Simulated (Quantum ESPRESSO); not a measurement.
# Angle-resolved view of monolayer T-ZrS2, strain -1 %, part 3 of 3

How far below the vacuum do the levels of monolayer T-ZrS2, strain -1 % lie, and where along the normal do they sit?

Quantum ESPRESSO 7.5; DFT, PBEsol, plane waves, ultrasoft GBRV pseudopotentials, scalar-relativistic.

So far: Starting point; Relaxation; Self-consistent run; Planar potential and vacuum level.

## Step 5: Bands by layer

The bands are solved at chosen points on the fixed potential, and their plane-wave coefficients give each state's share by layer.

File bands.in:

```
&control
  calculation = 'bands'
  prefix = 'pes'
  outdir = './tmp'
  pseudo_dir = './pp'
  verbosity = 'high'
/
&system
  ibrav = 0
  nat = 3
  ntyp = 2
  ecutwfc = 40.0
  ecutrho = 200.0
  occupations = 'smearing'
  nbnd = 20
  smearing = 'fd'
  degauss = 0.00147
/
&electrons
  conv_thr = 1.8e-08
  mixing_beta = 0.3
  electron_maxstep = 120
  mixing_mode = 'local-TF'
  diago_full_acc = .true.
/
ATOMIC_SPECIES
S 32.0600 s_pbesol_v1.4.uspp.F.UPF
Zr 91.2240 zr_pbesol_v1.uspp.F.UPF
CELL_PARAMETERS angstrom
 3.593699040 0.000000000 0.000000000
 -1.796849520 3.112233210 0.000000000
 0.000000000 0.000000000 17.915639090
ATOMIC_POSITIONS crystal
S 0.333333330 0.666666670 0.581468440
Zr 0.000000000 0.000000000 0.500000000
S 0.666666670 0.333333330 0.418531560
K_POINTS crystal
48
 0.33333333 0.33333333 0.00000000 1
 0.31666667 0.31666667 0.00000000 1
 0.30000000 0.30000000 0.00000000 1
 0.28333333 0.28333333 0.00000000 1
 0.26666667 0.26666667 0.00000000 1
 0.25000000 0.25000000 0.00000000 1
 ! [... 40 more points ...]
 0.36666667 0.26666667 0.00000000 1
 0.35000000 0.30000000 0.00000000 1
```

Launch:

```
$ OMP_NUM_THREADS=1 mpirun -n 4 pw.x -nk 4 -in bands.in > bands.out
```

Output:

```text
[banner, memory and clock lines left out]
Program PWSCF v.7.5 starts

          URL

     Atomic positions and unit cell read from directory:
     ./tmp/pes.save/

     Message from routine setup:
     using ibrav=0 with symmetry is DISCOURAGED, use correct ibrav instead

     G-vector sticks info

     bravais-lattice index     =            0
     lattice parameter (alat)  =       6.7911  a.u.
     unit-cell volume          =    1352.2056 (a.u.)^3
     number of atoms/cell      =            3
     number of atomic types    =            2
     number of electrons       =        24.00
     number of Kohn-Sham states=           20
     kinetic-energy cutoff     =      40.0000  Ry
     charge density cutoff     =     200.0000  Ry
     Exchange-correlation= SLA  PW   PSX  PSC
                           (   1   4  10   8   0   0   0)

     celldm(1)=   6.791107  celldm(2)=   0.000000  celldm(3)=   0.000000
     celldm(4)=   0.000000  celldm(5)=   0.000000  celldm(6)=   0.000000

     crystal axes: (cart. coord. in units of alat)
               a(1) = (   1.000000   0.000000   0.000000 )
               a(2) = (  -0.500000   0.866025   0.000000 )
               a(3) = (   0.000000   0.000000   4.985292 )

     reciprocal axes: (cart. coord. in units 2 pi/alat)
               b(1) = (  1.000000  0.577351 -0.000000 )
               b(2) = (  0.000000  1.154701  0.000000 )
               b(3) = (  0.000000 -0.000000  0.200590 )

     PseudoPot. # 1 for S  read from file:
     ./pp/s_pbesol_v1.4.uspp.F.UPF
     Pseudo is Ultrasoft + core correction, Zval =  6.0
     Generated by new atomic code, or converted to UPF format
     Using radial grid of  907 points,  6 beta functions with:
                l(1) =   0
                l(2) =   0
                l(3) =   1
                l(4) =   1
                l(5) =   2
                l(6) =   2
     Q(r) pseudized with  8 coefficients,  rinner =    1.300   1.300   1.300
                                                       1.300   1.300

     PseudoPot. # 2 for Zr read from file:
     ./pp/zr_pbesol_v1.uspp.F.UPF
     Pseudo is Ultrasoft + core correction, Zval = 12.0
     Generated by new atomic code, or converted to UPF format
     Using radial grid of  887 points,  6 beta functions with:
                l(1) =   0
                l(2) =   0
                l(3) =   1
                l(4) =   1
                l(5) =   2
                l(6) =   2
     Q(r) pseudized with  6 coefficients,  rinner =    1.200   1.200   1.200
                                                       1.200   1.200

     atomic species   valence    mass     pseudopotential
     S                 6.00    32.06000     S ( 1.00)
     Zr               12.00    91.22400     Zr( 1.00)

     12 Sym. Ops., with inversion, found

                                    s                        frac. trans.

      isym =  1     identity

 cryst.   s( 1) = (     1          0          0      )
                  (     0          1          0      )
                  (     0          0          1      )

 cart.    s( 1) = (  1.0000000 -0.0000000  0.0000000 )
                  (  0.0000000  1.0000000  0.0000000 )
                  (  0.0000000  0.0000000  1.0000000 )

      isym =  2     180 deg rotation - cart. axis [1,0,0]

 cryst.   s( 2) = (     1          0          0      )
                  (    -1         -1          0      )
                  (     0          0         -1      )

 cart.    s( 2) = (  1.0000000  0.0000000  0.0000000 )
                  (  0.0000000 -1.0000000  0.0000000 )
                  (  0.0000000  0.0000000 -1.0000000 )

      isym =  3     120 deg rotation - cryst. axis [0,0,1]

 cryst.   s( 3) = (     0          1          0      )
                  (    -1         -1          0      )
                  (     0          0          1      )

 cart.    s( 3) = ( -0.5000000 -0.8660258  0.0000000 )
                  (  0.8660250 -0.5000000  0.0000000 )
                  (  0.0000000  0.0000000  1.0000000 )

      isym =  4     120 deg rotation - cryst. axis [0,0,-1]

 cryst.   s( 4) = (    -1         -1          0      )
                  (     1          0          0      )
                  (     0          0          1      )

 cart.    s( 4) = ( -0.5000000  0.8660258  0.0000000 )
                  ( -0.8660250 -0.5000000  0.0000000 )
                  (  0.0000000  0.0000000  1.0000000 )

      isym =  5     180 deg rotation - cryst. axis [0,1,0]

 cryst.   s( 5) = (    -1         -1          0      )
[...]
cart.    s( 5) = ( -0.5000000 -0.8660258  0.0000000 )
[...]
isym =  6     180 deg rotation - cryst. axis [1,1,0]

 cryst.   s( 6) = (     0          1          0      )
[...]
cart.    s( 6) = ( -0.5000000  0.8660258  0.0000000 )
[...]
isym =  7     inversion

 cryst.   s( 7) = (    -1          0          0      )
[...]
cart.    s( 7) = ( -1.0000000  0.0000000  0.0000000 )
[...]
isym =  8     inv. 180 deg rotation - cart. axis [1,0,0]

 cryst.   s( 8) = (    -1          0          0      )
[...]
cart.    s( 8) = ( -1.0000000 -0.0000000  0.0000000 )
[...]
isym =  9     inv. 120 deg rotation - cryst. axis [0,0,1]

 cryst.   s( 9) = (     0         -1          0      )
[...]
cart.    s( 9) = (  0.5000000  0.8660258  0.0000000 )
[...]
isym = 10     inv. 120 deg rotation - cryst. axis [0,0,-1]

 cryst.   s(10) = (     1          1          0      )
[...]
cart.    s(10) = (  0.5000000 -0.8660258  0.0000000 )
[...]
isym = 11     inv. 180 deg rotation - cryst. axis [0,1,0]

 cryst.   s(11) = (     1          1          0      )
                  (     0         -1          0      )
                  (     0          0          1      )

 cart.    s(11) = (  0.5000000  0.8660258  0.0000000 )
                  (  0.8660250 -0.5000000  0.0000000 )
                  (  0.0000000  0.0000000  1.0000000 )

      isym = 12     inv. 180 deg rotation - cryst. axis [1,1,0]

 cryst.   s(12) = (     0         -1          0      )
                  (    -1          0          0      )
                  (     0          0          1      )

 cart.    s(12) = (  0.5000000 -0.8660258  0.0000000 )
                  ( -0.8660250 -0.5000000  0.0000000 )
                  (  0.0000000  0.0000000  1.0000000 )

   Cartesian axes

     site n.     atom                  positions (alat units)
         1        S      tau(   1) = (  -0.0000000   0.5773500   2.8987900  )
[...]
k(    7) = (   0.2333333   0.4041454   0.0000000), wk =   0.0416667
        k(    8) = (   0.2166667   0.3752779   0.0000000), wk =   0.0416667
        k(    9) = (   0.2000000   0.3464103   0.0000000), wk =   0.0416667
        k(   10) = (   0.1833333   0.3175428   0.0000000), wk =   0.0416667
        k(   11) = (   0.1666667   0.2886753   0.0000000), wk =   0.0416667
        k(   12) = (   0.1500000   0.2598077   0.0000000), wk =   0.0416667
        k(   13) = (   0.1333333   0.2309402   0.0000000), wk =   0.0416667
        k(   14) = (   0.1166667   0.2020727   0.0000000), wk =   0.0416667
        k(   15) = (   0.1000000   0.1732052   0.0000000), wk =   0.0416667
        k(   16) = (   0.0833333   0.1443376   0.0000000), wk =   0.0416667
[...]
cryst. coord.
[...]
k(   41) = (   0.4666667   0.0666667   0.0000000), wk =   0.0416667
        k(   42) = (   0.4500000   0.1000000   0.0000000), wk =   0.0416667
        k(   43) = (   0.4333333   0.1333333   0.0000000), wk =   0.0416667
        k(   44) = (   0.4166667   0.1666667   0.0000000), wk =   0.0416667
        k(   45) = (   0.4000000   0.2000000   0.0000000), wk =   0.0416667
        k(   46) = (   0.3833333   0.2333333   0.0000000), wk =   0.0416667
        k(   47) = (   0.3666667   0.2666667   0.0000000), wk =   0.0416667
        k(   48) = (   0.3500000   0.3000000   0.0000000), wk =   0.0416667

     Dense  grid:    64605 G-vectors     FFT dimensions: (  32,  32, 160)

     Smooth grid:    46355 G-vectors     FFT dimensions: (  27,  27, 144)

     Dynamical RAM for                 wfc:       1.76 MB

     Dynamical RAM for     wfc (w. buffer):       1.76 MB

     Dynamical RAM for           str. fact:       1.97 MB

     Dynamical RAM for           local pot:       0.00 MB

     Dynamical RAM for          nlocal pot:       4.76 MB

     Dynamical RAM for                qrad:       2.27 MB

     Dynamical RAM for          rho,v,vnew:       6.71 MB

     Dynamical RAM for           G-vectors:       4.05 MB

     Dynamical RAM for          h,s,v(r/c):       0.07 MB

     Dynamical RAM for          <psi|beta>:       0.02 MB

     Dynamical RAM for                 psi:       3.53 MB

     Dynamical RAM for                hpsi:       3.53 MB

     Dynamical RAM for                spsi:       3.53 MB

     Dynamical RAM for      wfcinit/wfcrot:       3.54 MB

     Dynamical RAM for           addusdens:      47.07 MB

     The potential is recalculated from file :
     ./tmp/pes.save/charge-density

     negative rho (up, down):  6.273E-02 0.000E+00
     Starting wfcs are   21 randomized atomic wfcs

     Band Structure Calculation
     Davidson diagonalization with overlap

     Computing kpt #:     1  of    12 on this pool

     Computing kpt #:     2  of    12 on this pool

     Computing kpt #:     3  of    12 on this pool

     Computing kpt #:     4  of    12 on this pool

     Computing kpt #:     5  of    12 on this pool

     Computing kpt #:     6  of    12 on this pool

     Computing kpt #:     7  of    12 on this pool

     Computing kpt #:     8  of    12 on this pool

     Computing kpt #:     9  of    12 on this pool

     Computing kpt #:    10  of    12 on this pool

     Computing kpt #:    11  of    12 on this pool

     Computing kpt #:    12  of    12 on this pool

     ethr =  7.50E-11,  avg # of iterations = 62.0

     End of band structure calculation

          k = 0.3333 0.5774 0.0000 (  5769 PWs)   bands (ev):

   -50.4490 -28.6542 -28.6542 -28.5269 -13.1428 -13.1428  -5.2629  -5.2629
    -5.0884  -3.7808  -3.7808  -3.5091   0.6536   1.3659   1.3659   3.6529
     3.6529   6.7637   7.2538   7.3451

          k = 0.3167 0.5485 0.0000 (  5785 PWs)   bands (ev):

   -50.4491 -28.6702 -28.6365 -28.5272 -13.1752 -13.1161  -5.3616  -5.2590
    -4.9695  -3.8334  -3.7701  -3.4698   0.6294   1.2777   1.4765   3.4687
     3.8559   6.7524   7.0432   7.1984

          k = 0.3000 0.5196 0.0000 (  5767 PWs)   bands (ev):

   -50.4495 -28.6827 -28.6184 -28.5281 -13.2049 -13.1052  -5.4769  -5.2473
    -4.7963  -3.9116  -3.7837  -3.3827   0.5819   1.1844   1.6084   3.3074
     4.0657   6.7159   6.8081   7.0086

          k = 0.2833 0.4907 0.0000 (  5777 PWs)   bands (ev):

   -50.4501 -28.6910 -28.6004 -28.5298 -13.2309 -13.1125  -5.5529  -5.2334
    -4.6268  -3.9791  -3.8235  -3.2742   0.5311   1.0886   1.7295   3.1780
     4.2547   6.5943   6.6319   6.8504

          k = 0.2667 0.4619 0.0000 (  5769 PWs)   bands (ev):

   -50.4510 -28.6948 -28.5827 -28.5321 -13.2526 -13.1396  -5.5830  -5.2233
    -4.4731  -4.0184  -3.8867  -3.1528   0.4812   0.9923   1.8248   3.0803
     4.3870   6.4223   6.4897   6.7670

          k = 0.2500 0.4330 0.0000 (  5771 PWs)   bands (ev):

   -50.4523 -28.6937 -28.5659 -28.5348 -13.2696 -13.1868  -5.5658  -5.2213
    -4.3507  -4.0196  -3.9608  -3.0228   0.4305   0.8970   1.8937   3.0031
     4.4232   6.3104   6.3331   6.7252

          k = 0.2333 0.4041 0.0000 (  5783 PWs)   bands (ev):

   -50.4538 -28.6877 -28.5523 -28.5357 -13.2815 -13.2532  -5.5025  -5.2283
    -4.2986  -4.0071  -3.9786  -2.8877   0.3778   0.8042   1.9423   2.9310
     4.3437   6.1613   6.2480   6.7164

          k = 0.2167 0.3753 0.0000 (  5773 PWs)   bands (ev):

   -50.4555 -28.6769 -28.5494 -28.5274 -13.3366 -13.2884  -5.3969  -5.2405
    -4.3564  -3.9831  -3.8972  -2.7518   0.3253   0.7157   1.9715   2.8595
     4.1662   5.9557   6.1784   6.7244

          k = 0.2000 0.3464 0.0000 (  5793 PWs)   bands (ev):

[...]
3.9287   5.7237   6.0479   6.6114

          k = 0.1833 0.3175 0.0000 (  5769 PWs)   bands (ev):

[...]
3.6663   5.4834   5.8576   6.4065

          k = 0.1667 0.2887 0.0000 (  5769 PWs)   bands (ev):

[...]
3.4067   5.2471   5.6374   6.1824

          k = 0.1500 0.2598 0.0000 (  5781 PWs)   bands (ev):

[...]
3.1730   5.0214   5.4113   5.9557

          k = 0.1333 0.2309 0.0000 (  5783 PWs)   bands (ev):

[...]
2.9862   4.8088   5.1925   5.7313

          k = 0.1167 0.2021 0.0000 (  5771 PWs)   bands (ev):

[...]
3.0713   4.6097   4.9875   5.5109

          k = 0.1000 0.1732 0.0000 (  5753 PWs)   bands (ev):

[...]
3.1726   4.4231   4.7996   5.2972

          k = 0.0833 0.1443 0.0000 (  5755 PWs)   bands (ev):

[...]
3.2676   4.2476   4.6306   5.0967

[...]
k = 0.4667 0.3464 0.0000 (  5790 PWs)   bands (ev):

[...]
4.6430   4.7673   5.5401   6.8307

          k = 0.4500 0.3753 0.0000 (  5790 PWs)   bands (ev):

[...]
4.7147   4.8890   5.6983   7.0419

          k = 0.4333 0.4041 0.0000 (  5786 PWs)   bands (ev):

[...]
4.6351   5.1749   5.9053   7.2925

          k = 0.4167 0.4330 0.0000 (  5783 PWs)   bands (ev):

[...]
4.5265   5.4929   6.1419   7.2988

          k = 0.4000 0.4619 0.0000 (  5767 PWs)   bands (ev):

   -50.4503 -28.7166 -28.5721 -28.5302 -13.3361 -13.0080  -5.8669  -5.1411
    -4.2956  -3.9902  -3.8644  -3.2144   0.1308   1.5934   1.6016   3.2815
     4.3891   5.8359   6.3785   7.2690

          k = 0.3833 0.4907 0.0000 (  5787 PWs)   bands (ev):

   -50.4498 -28.7028 -28.5934 -28.5289 -13.2822 -13.0401  -5.7141  -5.1947
    -4.5004  -3.9213  -3.8810  -3.2920   0.3276   1.4720   1.5593   3.2839
     4.2259   6.1969   6.5741   7.2899

          k = 0.3667 0.5196 0.0000 (  5793 PWs)   bands (ev):

   -50.4494 -28.6877 -28.6149 -28.5279 -13.2296 -13.0741  -5.5488  -5.2327
    -4.7362  -3.8536  -3.8488  -3.3821   0.4983   1.3683   1.5104   3.3513
     4.0428   6.5686   6.6956   7.3526

          k = 0.3500 0.5485 0.0000 (  5787 PWs)   bands (ev):

   -50.4491 -28.6714 -28.6355 -28.5272 -13.1818 -13.1087  -5.3794  -5.2550
    -4.9552  -3.8100  -3.7961  -3.4681   0.6156   1.3233   1.4449   3.4787
     3.8483   6.7499   6.9415   7.3947

     XML data file, pseudopotentials, collected wavefunctions

                                        0.00s GPU  (     793 calls)
```

Run time: 29 s. Hardware: 4 MPI ranks of Arm Neoverse V1, shared host.

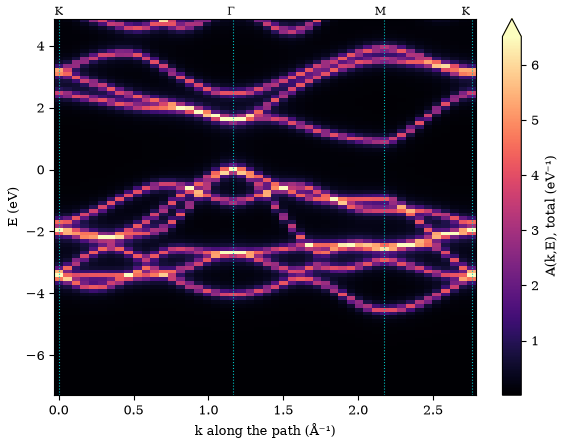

A(k,E), total over k along the path and E. Zero: valence-band maximum.

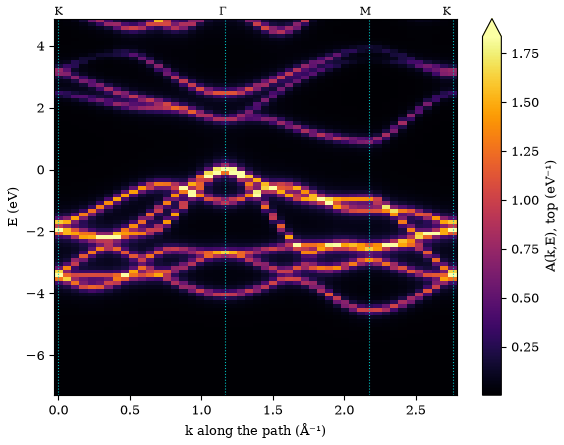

A(k,E), top over k along the path and E. Zero: valence-band maximum.

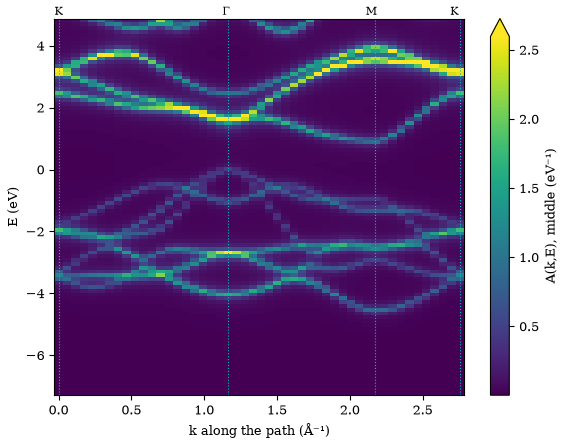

A(k,E), middle over k along the path and E. Zero: valence-band maximum.

Peaks of A(k,E) at the labelled points: for each region the eleven nearest the zero at most, each over 6 % of that point's highest, and the highest may be left out; weight and spread sum the levels within three half widths or 0.3 eV, so near peaks share levels. Peaks of the spectral function, the first 40 of 57 rows:

| point | weight on | E (eV) | A (1/eV) | weight near the peak | rms spread of levels (eV) |
| --- | --- | --- | --- | --- | --- |
| K | total | -3.47 | 8.654 | 3 | 0.082 |
| K | total | -3.31 | 5.479 | 3 | 0.082 |
| K | total | -1.99 | 8.276 | 3 | 0.128 |
| K | total | -1.71 | 4.624 | 3 | 0.128 |
| K | total | 2.45 | 4.09 | 1 | 0 |
| K | total | 3.17 | 7.934 | 2 | 0 |
| K | top | -3.47 | 2.365 | 0.854 | 0.084 |
| K | top | -3.31 | 1.648 | 0.854 | 0.084 |
| K | top | -1.99 | 2.264 | 0.919 | 0.134 |
| K | top | -1.71 | 1.684 | 0.919 | 0.134 |
| K | top | 2.45 | 0.359 | 0.086 | 0 |
| K | top | 3.17 | 1.117 | 0.282 | 0 |
| K | middle | -3.47 | 1.486 | 0.476 | 0.077 |
| K | middle | -1.99 | 2.233 | 0.608 | 0.075 |
| K | middle | 2.45 | 2.109 | 0.517 | 0 |
| K | middle | 3.17 | 4.081 | 1.03 | 0 |
| Γ | total | -4.03 | 3.993 | 1 | 0 |
| Γ | total | -2.71 | 7.988 | 2 | 0 |
| Γ | total | -1.03 | 4.05 | 1 | 0 |
| Γ | total | 0.01 | 7.902 | 2 | 0 |
| Γ | total | 1.61 | 8.017 | 2 | 0 |
| Γ | total | 2.47 | 4.07 | 1 | 0 |
| Γ | top | -4.03 | 0.98 | 0.246 | 0 |
| Γ | top | -2.71 | 1.816 | 0.454 | 0 |
| Γ | top | -1.03 | 1.237 | 0.305 | 0 |
| Γ | top | 0.01 | 3.144 | 0.798 | 0 |
| Γ | top | 1.61 | 0.856 | 0.21 | 0 |
| Γ | top | 2.47 | 1.112 | 0.276 | 0 |
| Γ | middle | -4.03 | 1.628 | 0.409 | 0 |
| Γ | middle | -2.71 | 2.875 | 0.721 | 0 |
| Γ | middle | -1.03 | 0.786 | 0.194 | 0 |
| Γ | middle | 0.01 | 0.5 | 0.122 | 0 |
| Γ | middle | 1.61 | 4.559 | 1.144 | 0 |
| Γ | middle | 2.47 | 0.996 | 0.24 | 0 |
| M | total | -4.53 | 3.967 | 1 | 0 |
| M | total | -2.93 | 4.222 | 1 | 0 |
| M | total | -2.51 | 7.534 | 2 | 0.023 |
| M | total | -1.29 | 4.195 | 1 | 0 |
| M | total | -0.95 | 4.218 | 1 | 0 |
| M | total | 0.93 | 3.994 | 1 | 0 |

States with weight above 0.08 nearest the zero at K of the zone, within the window kept, -4.5 to 4.9 eV (levels that the program groups as degenerate share a row):

```
E (eV)  weight, total  weight, top  weight, middle
 -3.47           2.00         0.54            0.35
 -3.29           1.00         0.31            0.12
 -1.98           2.00         0.54            0.56
 -1.71           1.00         0.38            0.05
  2.45           1.00         0.09            0.52
  3.16           2.00         0.28            1.03
```

States with weight above 0.08 nearest the zero at Γ of the zone, within the window kept, -4.5 to 4.9 eV (levels that the program groups as degenerate share a row):

```
E (eV)  weight, total  weight, top  weight, middle
 -4.02           1.00         0.25            0.41
 -2.71           2.00         0.45            0.72
 -1.03           1.00         0.30            0.19
  0.00           2.00         0.80            0.12
  1.61           2.00         0.21            1.14
  2.47           1.00         0.28            0.24
```

States with weight above 0.08 nearest the zero at M of the zone, within the window kept, -4.5 to 4.9 eV (levels that the program groups as degenerate share a row):

```
E (eV)  weight, total  weight, top  weight, middle
 -4.54           1.00         0.26            0.23
 -2.94           1.00         0.33            0.12
 -2.53           1.00         0.26            0.16
 -2.49           1.00         0.27            0.28
 -1.30           1.00         0.30            0.20
 -0.95           1.00         0.34            0.09
  0.93           1.00         0.21            0.29
  3.54           1.00         0.02            0.80
  3.91           1.00         0.05            0.64
```

## Step 6: Outcome

| Quantity | Value |
| --- | --- |
| ionisation potential | 6.31 eV |
| electron affinity (Kohn–Sham) | 5.38 eV |

The valence top of monolayer T-ZrS2, strain -1 % lies 6.31 eV below the vacuum and the lowest empty level 5.38 eV. The gap on the path is indirect, from Γ to M. The strain counts from the parent's lattice, not from this functional's own. The affinity uses the Kohn–Sham gap, which is too small, so the true affinity is lower and the true ionisation potential usually higher.

[Logs are printed without paths, hosts, clocks, repeated set-up lines and the standing remarks that a program may print on its own settings, such as how far it seeks lower states.]

[Hosts, paths, dates, database ids (printed as entryN), source tags and the programs' standing remarks are cut or masked in the printed files.]

[Maps of the electrostatic potential energy from the unnamed code leave out the sawtooth potential of an applied field or a dipole correction, so their vacuum need not be flat; work functions include it.]
